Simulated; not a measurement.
# BHO (singlet): wave-function methods side by side at distance B1–H3 = 1.173 Å, 6-31G

How much of the correlation energy of BHO (singlet) does each wave-function method recover here?

Program: an electronic-structure code, Gaussian basis. Level of theory: 6-31G, core rule «outside noble gas», up to 2 orbitals frozen. These are calculated values, not measurements.

To be run: UHF; CCSD(T) on RHF; BCCD(T) on RHF; CISD; CCSDT(Q) on RHF; CISDTQ; CCSDTQ on RHF; CASSCF and MRCISD+Q, 2 electrons in 2 orbitals; CASSCF and NEVPT2, 2 electrons in 2 orbitals; CASSCF and MRCISD+Q, 10 electrons in 9 orbitals; CASSCF and NEVPT2, 10 electrons in 9 orbitals; Full CI.

27 further runs of the same task are left out: 4 for a known fault of the program, 2 for a mislabelled method, 16 that didn't finish, 5 set aside as unsound or not needed.

### 1 The geometry

The geometry derives from a PBE0/def2-TZVP stationary point (not a proven minimum). One bond is set to the value named and the two fragments are kept rigid.

3 atoms, charge 0, spin multiplicity 1.

Atoms are counted from 1 here; the program's logs count them from 0.

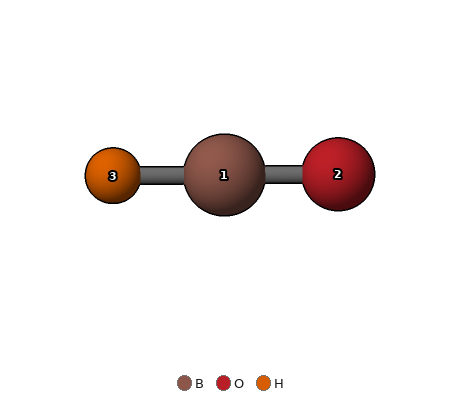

The geometry (boron brown, oxygen red, hydrogen orange); atoms are numbered from 1 in the order of the file.

In the tables R marks a restricted determinant and U an unrestricted one; 'valence' is the active space of 10 electrons in 9 orbitals; 'pair' is the active space of 2 electrons in 2 orbitals; energies count from the table's Hartree-Fock row.

### 2 UHF

in.yaml reads:

```yaml
crystal:
  periodic: [false, false, false]
  atoms:
    - {symbol: B, position_ang: [0.000000, 0.000000, 0.008418]}
    - {symbol: O, position_ang: [0.000000, 0.000000, -1.189543]}
    - {symbol: H, position_ang: [0.000000, 0.000000, 1.181125]}
basis:
  gaussian: {orbitals: 6-31G}
magnetization: {spin_polarized: true, initial_magnetization: 0}
hamiltonian: {xc: hf}
output: {orbitals: {seedname: orbitals}}
```

On the command line:

```sh
$ dft run in.yaml --threads 1 --pin off --events-out ev --progress --plain --max-ram 2393MiB
```

The log of the run:

```text
Functional definition: HF
  name "HF"
  cite "Fock, Z. Phys. 61, 126 (1930) doi:10.1007/BF01340294"
  parent pbe
  exchange = exact_x
  correlation = 0
233 factors; integrals over basis functions are off by at most 1.9e-4 eV
mean field evaluation 1: about -2720.7081 eV, gradient 2.8e1 eV
mean field evaluation 2: about -2720.7121 eV, gradient 2.8e1 eV
mean field evaluation 4: about -2724.3391 eV, gradient 1.3e0 eV
mean field evaluation 8: about -2724.3604 eV, gradient 5.7e-5 eV
mean field -2724.36037091 eV, -100.1183969931 hartree, gradient 1.6e-5 eV, S^2 0.000000; 0 other end points of the search recorded, 0 dependent functions left out
reference -2724.36037091 eV, -100.1183969931 hartree; 7, 7 occupied and 13, 13 virtual orbitals, 233 factors
Total energy: -2724.36037091 eV, -100.1183969931 hartree
```

It took 0.09 s on 1 thread of Arm Neoverse V1, shared host.

From the report: ⟨S²⟩ of the determinant 0.000 (pure singlet: 0.00).

The unrestricted search falls back on the restricted solution.

### 3 CCSD(T) on RHF

Changes to in.yaml since step 2:

```diff
@@ -8,4 +8,4 @@
   gaussian: {orbitals: 6-31G}
-magnetization: {spin_polarized: true, initial_magnetization: 0}
-hamiltonian: {xc: hf}
-output: {orbitals: {seedname: orbitals}}
+magnetization: {spin_polarized: false}
+correlation: {method: ccsd_t, electrons: outside_noble_gas}
+output: {forces: true}
```

Launched as before.

The log of the run:

```text
Functional definition: HF
  name "HF"
  cite "Fock, Z. Phys. 61, 126 (1930) doi:10.1007/BF01340294"
  parent pbe
  exchange = exact_x
  correlation = 0
233 factors; integrals over basis functions are off by at most 1.9e-4 eV
mean field evaluation 1: about -2720.7081 eV, gradient 4.0e1 eV
mean field evaluation 2: about -2720.7121 eV, gradient 4.0e1 eV
mean field evaluation 4: about -2724.3391 eV, gradient 1.9e0 eV
mean field evaluation 8: about -2724.3604 eV, gradient 6.0e-5 eV
mean field evaluation 16: about -2724.3292 eV, gradient 1.9e0 eV
mean field -2724.36037091 eV, -100.1183969931 hartree, gradient 3.0e-6 eV, S^2 0.000000; 0 other end points of the search recorded, 0 dependent functions left out
2 core orbitals not correlated: weight in the atoms' cores, before any rotation towards them, 1.000 or more for the frozen orbitals, at most 0.000 for the correlated occupied ones
reference -2724.36037091 eV, -100.1183969931 hartree; 5, 5 occupied and 13, 13 virtual orbitals, 233 factors
second order -5.24043421 eV of doubles, -0.00000000 eV of singles
cycle   1  -4.90877405 eV  change    3.3e-1 eV  update   1.1e-1
cycle   2  -5.18376256 eV  change   -2.7e-1 eV  update   3.3e-2
cycle   3  -5.26601353 eV  change   -8.2e-2 eV  update   1.7e-2
cycle   4  -5.26325877 eV  change    2.8e-3 eV  update   2.9e-3
cycle   5  -5.26481010 eV  change   -1.6e-3 eV  update   1.0e-3
cycle   6  -5.26542231 eV  change   -6.1e-4 eV  update   3.1e-4
cycle   7  -5.26527325 eV  change    1.5e-4 eV  update   8.4e-5
cycle   8  -5.26528902 eV  change   -1.6e-5 eV  update   2.6e-5
cycle   9  -5.26529064 eV  change   -1.6e-6 eV  update   6.8e-6
perturbative correction -0.18010158 eV, -0.0066186111 hartree
the calculation of the forces begins
Total energy: -2729.80576313 eV, -100.3185114661 hartree
Atom 0 at     0.000000     0.000000     0.008418 Å, force     0.000000    -0.000000     3.218958 eV/Å
Atom 1 at     0.000000     0.000000    -1.189543 Å, force    -0.000000     0.000000    -3.265070 eV/Å
Atom 2 at     0.000000     0.000000     1.181125 Å, force    -0.000000    -0.000000     0.046112 eV/Å
Dipole moment:    -0.000000    -0.000000     0.518414 e Å
```

Wall time 0.24 s (1 thread of Arm Neoverse V1, shared host).

From the report: correlation -5.4454 eV; T1 0.024; largest double amplitude 0.08.

### 4 BCCD(T) on RHF

Changes to in.yaml since step 3:

```diff
@@ -9,3 +9,2 @@
 magnetization: {spin_polarized: false}
-correlation: {method: ccsd_t, electrons: outside_noble_gas}
-output: {forces: true}
+correlation: {method: bccd_t, electrons: outside_noble_gas}
```

Launched as before.

The log of the run:

```text
Functional definition: HF
  name "HF"
  cite "Fock, Z. Phys. 61, 126 (1930) doi:10.1007/BF01340294"
  parent pbe
  exchange = exact_x
  correlation = 0
233 factors; integrals over basis functions are off by at most 1.9e-4 eV
mean field evaluation 1: about -2720.7081 eV, gradient 4.0e1 eV
mean field evaluation 2: about -2720.7121 eV, gradient 4.0e1 eV
mean field evaluation 4: about -2724.3391 eV, gradient 1.9e0 eV
mean field evaluation 8: about -2724.3604 eV, gradient 6.0e-5 eV
mean field evaluation 16: about -2724.3292 eV, gradient 1.9e0 eV
mean field -2724.36037091 eV, -100.1183969931 hartree, gradient 3.0e-6 eV, S^2 0.000000; 0 other end points of the search recorded, 0 dependent functions left out
2 core orbitals not correlated: weight in the atoms' cores, before any rotation towards them, 1.000 or more for the frozen orbitals, at most 0.000 for the correlated occupied ones
reference -2724.36037091 eV, -100.1183969931 hartree; 5, 5 occupied and 13, 13 virtual orbitals, 233 factors
second order -5.24043421 eV of doubles, -0.00000000 eV of singles
cycle   1  -4.86043716 eV  change    3.8e-1 eV  update   1.1e-1
cycle   2  -5.13628145 eV  change   -2.8e-1 eV  update   4.7e-2
cycle   3  -5.21203230 eV  change   -7.6e-2 eV  update   1.8e-2
cycle   4  -5.21656239 eV  change   -4.5e-3 eV  update   5.6e-3
cycle   5  -5.21911635 eV  change   -2.6e-3 eV  update   1.5e-3
cycle   6  -5.21992577 eV  change   -8.1e-4 eV  update   2.8e-4
cycle   7  -5.21981983 eV  change    1.1e-4 eV  update   9.1e-5
cycle   8  -5.21974498 eV  change    7.5e-5 eV  update   2.7e-5
cycle   9  -5.21975774 eV  change   -1.3e-5 eV  update   1.1e-5
cycle  10  -5.21975463 eV  change    3.1e-6 eV  update   2.2e-6
perturbative correction -0.22869925 eV, -0.0084045424 hartree
Total energy: -2729.80882478 eV, -100.3186239799 hartree
```

Run time: 0.21 s. Hardware: 1 thread of Arm Neoverse V1, shared host.

From the report: correlation -5.4485 eV; largest double amplitude 0.08.

### 5 CISD

Changes to in.yaml since step 4:

```diff
@@ -8,3 +8,2 @@
   gaussian: {orbitals: 6-31G}
-magnetization: {spin_polarized: false}
-correlation: {method: bccd_t, electrons: outside_noble_gas}
+correlation: {active_space: {ras: {orbitals: [5, 0, 13], electrons: 10, max_holes: 2, max_particles: 2}, fixed_orbitals: true}}
```

Launched as before.

The log of the run:

```text
Functional definition: HF
  name "HF"
  cite "Fock, Z. Phys. 61, 126 (1930) doi:10.1007/BF01340294"
  parent pbe
  exchange = exact_x
  correlation = 0
233 factors; integrals over basis functions are off by at most 1.9e-4 eV
mean field evaluation 1: about -2720.7081 eV, gradient 4.0e1 eV
mean field evaluation 2: about -2720.7121 eV, gradient 4.0e1 eV
mean field evaluation 4: about -2724.3391 eV, gradient 1.9e0 eV
mean field evaluation 8: about -2724.3604 eV, gradient 6.0e-5 eV
mean field -2724.36037091 eV, -100.1183969931 hartree, gradient 3.0e-6 eV, S^2 0.000000; 0 other end points of the search recorded, 0 dependent functions left out
reference -2724.36037091 eV, -100.1183969931 hartree; 7, 7 occupied and 13, 13 virtual orbitals, 233 factors
state -2729.30889214 eV, -100.3002517940 hartree
Total energy: -2729.30889214 eV, -100.3002517940 hartree
```

Wall time 0.45 s (1 thread of Arm Neoverse V1, shared host).

From the report: 1,764 determinants.

### 6 CCSDT(Q) on RHF

Changes to in.yaml since step 5:

```diff
@@ -8,2 +8,3 @@
   gaussian: {orbitals: 6-31G}
-correlation: {active_space: {ras: {orbitals: [5, 0, 13], electrons: 10, max_holes: 2, max_particles: 2}, fixed_orbitals: true}}
+magnetization: {spin_polarized: false}
+correlation: {method: ccsdt_q, electrons: outside_noble_gas}
```

Launched as before.

The log of the run:

```text
Functional definition: HF
  name "HF"
  cite "Fock, Z. Phys. 61, 126 (1930) doi:10.1007/BF01340294"
  parent pbe
  exchange = exact_x
  correlation = 0
388 factors; integrals over basis functions are off by at most 1.2e-7 eV
mean field evaluation 1: about -2720.7081 eV, gradient 4.0e1 eV
mean field evaluation 2: about -2720.7122 eV, gradient 4.0e1 eV
mean field evaluation 4: about -2724.3392 eV, gradient 1.9e0 eV
mean field evaluation 8: about -2724.3605 eV, gradient 6.0e-5 eV
mean field evaluation 16: about -2724.3292 eV, gradient 1.9e0 eV
mean field -2724.36048007 eV, -100.1184010046 hartree, gradient 3.0e-6 eV, S^2 0.000000; 0 other end points of the search recorded, 0 dependent functions left out
2 core orbitals not correlated: weight in the atoms' cores, before any rotation towards them, 1.000 or more for the frozen orbitals, at most 0.000 for the correlated occupied ones
reference -2724.36048007 eV, -100.1184010046 hartree; 5, 5 occupied and 13, 13 virtual orbitals, 388 factors
second order -5.24050039 eV of doubles, -0.00000000 eV of singles
cycle   1  -4.90880973 eV  change    3.3e-1 eV  update   1.2e-1
cycle   2  -5.26944178 eV  change   -3.6e-1 eV  update   6.8e-2
cycle   3  -5.46727155 eV  change   -2.0e-1 eV  update   2.0e-2
cycle   4  -5.46264437 eV  change    4.6e-3 eV  update   5.6e-3
cycle   5  -5.45980967 eV  change    2.8e-3 eV  update   2.3e-3
cycle   6  -5.46100971 eV  change   -1.2e-3 eV  update   1.0e-3
cycle   7  -5.46115150 eV  change   -1.4e-4 eV  update   2.5e-4
cycle   8  -5.46116203 eV  change   -1.1e-5 eV  update   1.1e-4
cycle   9  -5.46115351 eV  change    8.5e-6 eV  update   3.4e-5
cycle  10  -5.46115736 eV  change   -3.8e-6 eV  update   1.2e-5
cycle  11  -5.46114556 eV  change    1.2e-5 eV  update   5.8e-6
cycle  12  -5.46114506 eV  change    5.0e-7 eV  update   1.8e-6
cycle  13  -5.46114568 eV  change   -6.1e-7 eV  update   7.4e-7
cycle  14  -5.46114593 eV  change   -2.6e-7 eV  update   2.3e-7
perturbative correction -0.01867175 eV, -0.0006861742 hartree
Total energy: -2729.84029775 eV, -100.3197805901 hartree
```

Run time: 0.69 s. Hardware: 1 thread of Arm Neoverse V1, shared host.

From the report: correlation -5.4798 eV; T1 0.020; largest double amplitude 0.09.

### 7 CISDTQ

Changes to in.yaml since step 6:

```diff
@@ -8,3 +8,2 @@
   gaussian: {orbitals: 6-31G}
-magnetization: {spin_polarized: false}
-correlation: {method: ccsdt_q, electrons: outside_noble_gas}
+correlation: {active_space: {ras: {orbitals: [5, 0, 13], electrons: 10, max_holes: 4, max_particles: 4}, fixed_orbitals: true}}
```

The command is unchanged.

The log of the run:

```text
Functional definition: HF
  name "HF"
  cite "Fock, Z. Phys. 61, 126 (1930) doi:10.1007/BF01340294"
  parent pbe
  exchange = exact_x
  correlation = 0
233 factors; integrals over basis functions are off by at most 1.9e-4 eV
mean field evaluation 1: about -2720.7081 eV, gradient 4.0e1 eV
mean field evaluation 2: about -2720.7121 eV, gradient 4.0e1 eV
mean field evaluation 4: about -2724.3391 eV, gradient 1.9e0 eV
mean field evaluation 8: about -2724.3604 eV, gradient 6.0e-5 eV
mean field -2724.36037091 eV, -100.1183969931 hartree, gradient 3.0e-6 eV, S^2 0.000000; 0 other end points of the search recorded, 0 dependent functions left out
reference -2724.36037091 eV, -100.1183969931 hartree; 7, 7 occupied and 13, 13 virtual orbitals, 233 factors
state -2729.80507834 eV, -100.3184863008 hartree
Total energy: -2729.80507834 eV, -100.3184863008 hartree
```

Wall time 2.3 s (1 thread of Arm Neoverse V1, shared host).

From the report: 276,306 determinants.

### 8 CCSDTQ on RHF

Changes to in.yaml since step 7:

```diff
@@ -8,2 +8,3 @@
   gaussian: {orbitals: 6-31G}
-correlation: {active_space: {ras: {orbitals: [5, 0, 13], electrons: 10, max_holes: 4, max_particles: 4}, fixed_orbitals: true}}
+magnetization: {spin_polarized: false}
+correlation: {method: ccsdtq, electrons: outside_noble_gas}
```

Same command.

The log of the run:

```text
Functional definition: HF
  name "HF"
  cite "Fock, Z. Phys. 61, 126 (1930) doi:10.1007/BF01340294"
  parent pbe
  exchange = exact_x
  correlation = 0
388 factors; integrals over basis functions are off by at most 1.2e-7 eV
mean field evaluation 1: about -2720.7081 eV, gradient 4.0e1 eV
mean field evaluation 2: about -2720.7122 eV, gradient 4.0e1 eV
mean field evaluation 4: about -2724.3392 eV, gradient 1.9e0 eV
mean field evaluation 8: about -2724.3605 eV, gradient 6.0e-5 eV
mean field evaluation 16: about -2724.3292 eV, gradient 1.9e0 eV
mean field -2724.36048007 eV, -100.1184010046 hartree, gradient 3.0e-6 eV, S^2 0.000000; 0 other end points of the search recorded, 0 dependent functions left out
2 core orbitals not correlated: weight in the atoms' cores, before any rotation towards them, 1.000 or more for the frozen orbitals, at most 0.000 for the correlated occupied ones
reference -2724.36048007 eV, -100.1184010046 hartree; 5, 5 occupied and 13, 13 virtual orbitals, 388 factors
second order -5.24050039 eV of doubles, -0.00000000 eV of singles
cycle   1  -4.90880990 eV  change    3.3e-1 eV  update   1.2e-1
cycle   2  -5.29603562 eV  change   -3.9e-1 eV  update   7.1e-2
cycle   3  -5.46805275 eV  change   -1.7e-1 eV  update   2.2e-2
cycle   4  -5.47033423 eV  change   -2.3e-3 eV  update   7.8e-3
cycle   5  -5.47195527 eV  change   -1.6e-3 eV  update   3.4e-3
cycle   6  -5.47618993 eV  change   -4.2e-3 eV  update   1.4e-3
cycle   7  -5.47630460 eV  change   -1.1e-4 eV  update   3.8e-4
cycle   8  -5.47588138 eV  change    4.2e-4 eV  update   2.4e-4
cycle   9  -5.47578887 eV  change    9.3e-5 eV  update   6.2e-5
cycle  10  -5.47583938 eV  change   -5.1e-5 eV  update   2.4e-5
cycle  11  -5.47583504 eV  change    4.3e-6 eV  update   1.2e-5
cycle  12  -5.47581600 eV  change    1.9e-5 eV  update   5.9e-6
cycle  13  -5.47582053 eV  change   -4.5e-6 eV  update   2.4e-6
cycle  14  -5.47582148 eV  change   -9.5e-7 eV  update   7.0e-7
Total energy: -2729.83630155 eV, -100.3196337324 hartree
```

Wall time 7 s (1 thread of Arm Neoverse V1, shared host).

From the report: correlation -5.4758 eV; T1 0.020; largest double amplitude 0.09.

### 9 CASSCF and MRCISD+Q, 2 electrons in 2 orbitals

Changes to in.yaml since step 8:

```diff
@@ -8,3 +8,2 @@
   gaussian: {orbitals: 6-31G}
-magnetization: {spin_polarized: false}
-correlation: {method: ccsdtq, electrons: outside_noble_gas}
+correlation: {method: fic_mrcisd_q, electrons: outside_noble_gas, active_space: {window: {electrons: 2, orbitals: 2}}}
```

The command is unchanged.

The log of the run:

```text
Functional definition: HF
  name "HF"
  cite "Fock, Z. Phys. 61, 126 (1930) doi:10.1007/BF01340294"
  parent pbe
  exchange = exact_x
  correlation = 0
233 factors; integrals over basis functions are off by at most 1.9e-4 eV
mean field evaluation 1: about -2720.7081 eV, gradient 4.0e1 eV
mean field evaluation 2: about -2720.7121 eV, gradient 4.0e1 eV
mean field evaluation 4: about -2724.3391 eV, gradient 1.9e0 eV
mean field evaluation 8: about -2724.3604 eV, gradient 6.0e-5 eV
mean field -2724.36037091 eV, -100.1183969931 hartree, gradient 3.0e-6 eV, S^2 0.000000; 0 other end points of the search recorded, 0 dependent functions left out
reference -2724.36037091 eV, -100.1183969931 hartree; 7, 7 occupied and 13, 13 virtual orbitals, 233 factors
state -2724.99330910 eV, -100.1416570427 hartree
contracted CI cycle   1: correlation 0.00000000 eV, 0.0000000000 hartree, residual 1.92e1 eV
contracted CI cycle   2: correlation -4.08540884 eV, -0.1501360058 hartree, residual 4.22e0 eV
contracted CI cycle   3: correlation -4.38787879 eV, -0.1612515715 hartree, residual 1.27e0 eV
contracted CI cycle   4: correlation -4.41464719 eV, -0.1622352920 hartree, residual 3.66e-1 eV
contracted CI cycle   5: correlation -4.41707668 eV, -0.1623245740 hartree, residual 1.22e-1 eV
contracted CI cycle   6: correlation -4.41732008 eV, -0.1623335189 hartree, residual 4.15e-2 eV
contracted CI cycle   7: correlation -4.41734974 eV, -0.1623346086 hartree, residual 1.38e-2 eV
contracted CI cycle   8: correlation -4.41735353 eV, -0.1623347482 hartree, residual 5.60e-3 eV
contracted CI cycle   9: correlation -4.41735414 eV, -0.1623347705 hartree, residual 2.19e-3 eV
contracted CI cycle  10: correlation -4.41735422 eV, -0.1623347735 hartree, residual 6.36e-4 eV
state -2724.99330910 eV, -100.1416570427 hartree; corrected -2729.72611585 eV, -100.3155844825 hartree
Total energy: -2729.72611585 eV, -100.3155844825 hartree
```

Run time: 0.27 s. Hardware: 1 thread of Arm Neoverse V1, shared host.

From the report: 4 determinants; active occupations 1.96, 0.04.

### 10 CASSCF and NEVPT2, 2 electrons in 2 orbitals

Changes to in.yaml since step 9:

```diff
@@ -8,2 +8,2 @@
   gaussian: {orbitals: 6-31G}
-correlation: {method: fic_mrcisd_q, electrons: outside_noble_gas, active_space: {window: {electrons: 2, orbitals: 2}}}
+correlation: {method: sc_nevpt2, electrons: outside_noble_gas, active_space: {window: {electrons: 2, orbitals: 2}}}
```

Launched as before.

The log of the run:

```text
Functional definition: HF
  name "HF"
  cite "Fock, Z. Phys. 61, 126 (1930) doi:10.1007/BF01340294"
  parent pbe
  exchange = exact_x
  correlation = 0
233 factors; integrals over basis functions are off by at most 1.9e-4 eV
mean field evaluation 1: about -2720.7081 eV, gradient 4.0e1 eV
mean field evaluation 2: about -2720.7121 eV, gradient 4.0e1 eV
mean field evaluation 4: about -2724.3391 eV, gradient 1.9e0 eV
mean field evaluation 8: about -2724.3604 eV, gradient 6.0e-5 eV
mean field -2724.36037091 eV, -100.1183969931 hartree, gradient 3.0e-6 eV, S^2 0.000000; 0 other end points of the search recorded, 0 dependent functions left out
reference -2724.36037091 eV, -100.1183969931 hartree; 7, 7 occupied and 13, 13 virtual orbitals, 233 factors
state -2724.99330910 eV, -100.1416570427 hartree
state -2724.99330910 eV, -100.1416570427 hartree; corrected -2729.60621004 eV, -100.3111780256 hartree
Total energy: -2729.60621004 eV, -100.3111780256 hartree
```

Run time: 0.15 s. Hardware: 1 thread of Arm Neoverse V1, shared host.

From the report: 4 determinants; active occupations 1.96, 0.04.

### 11 CASSCF and MRCISD+Q, 10 electrons in 9 orbitals

Changes to in.yaml since step 10:

```diff
@@ -8,2 +8,2 @@
   gaussian: {orbitals: 6-31G}
-correlation: {method: sc_nevpt2, electrons: outside_noble_gas, active_space: {window: {electrons: 2, orbitals: 2}}}
+correlation: {method: fic_mrcisd_q, electrons: outside_noble_gas, active_space: {window: {electrons: 10, orbitals: 9}, shells: [{species: B, l: s, shell: 2}, {species: B, l: p, shell: 2}, {species: H, l: s, shell: 1}, {species: O, l: s, shell: 2}, {species: O, l: p, shell: 2}]}}
```

Same command.

The log of the run:

```text
Functional definition: HF
  name "HF"
  cite "Fock, Z. Phys. 61, 126 (1930) doi:10.1007/BF01340294"
  parent pbe
  exchange = exact_x
  correlation = 0
388 factors; integrals over basis functions are off by at most 1.2e-7 eV
mean field evaluation 1: about -2720.7081 eV, gradient 4.0e1 eV
mean field evaluation 2: about -2720.7122 eV, gradient 4.0e1 eV
mean field evaluation 4: about -2724.3392 eV, gradient 1.9e0 eV
mean field evaluation 8: about -2724.3605 eV, gradient 6.0e-5 eV
mean field -2724.36048007 eV, -100.1184010046 hartree, gradient 3.0e-6 eV, S^2 0.000000; 0 other end points of the search recorded, 0 dependent functions left out
reference -2724.36048007 eV, -100.1184010046 hartree; 7, 7 occupied and 13, 13 virtual orbitals, 388 factors
state -2728.14775722 eV, -100.2575808728 hartree
contracted CI cycle   1: correlation 0.00000000 eV, 0.0000000000 hartree, residual 1.17e1 eV
contracted CI cycle   2: correlation -1.54326095 eV, -0.0567137938 hartree, residual 2.59e0 eV
contracted CI cycle   3: correlation -1.62214804 eV, -0.0596128410 hartree, residual 6.24e-1 eV
contracted CI cycle   4: correlation -1.62667135 eV, -0.0597790696 hartree, residual 1.45e-1 eV
contracted CI cycle   5: correlation -1.62691077 eV, -0.0597878682 hartree, residual 3.52e-2 eV
contracted CI cycle   6: correlation -1.62692409 eV, -0.0597883574 hartree, residual 9.79e-3 eV
contracted CI cycle   7: correlation -1.62692510 eV, -0.0597883947 hartree, residual 2.15e-3 eV
contracted CI cycle   8: correlation -1.62692515 eV, -0.0597883967 hartree, residual 5.24e-4 eV
state -2728.14775722 eV, -100.2575808728 hartree; corrected -2729.81195147 eV, -100.3187388834 hartree
Total energy: -2729.81195147 eV, -100.3187388834 hartree
Checks for a lower state left out: starts, orbital_swaps
```

Wall time 4.5 s (1 thread of Arm Neoverse V1, shared host); peak memory 0.31 GiB.

From the report: 4,076 determinants; active occupations 2.00, 1.98, 1.98, 1.95, 1.95, 0.05, 0.05, 0.03, 0.01.

(Continued in part 2 of 2.)
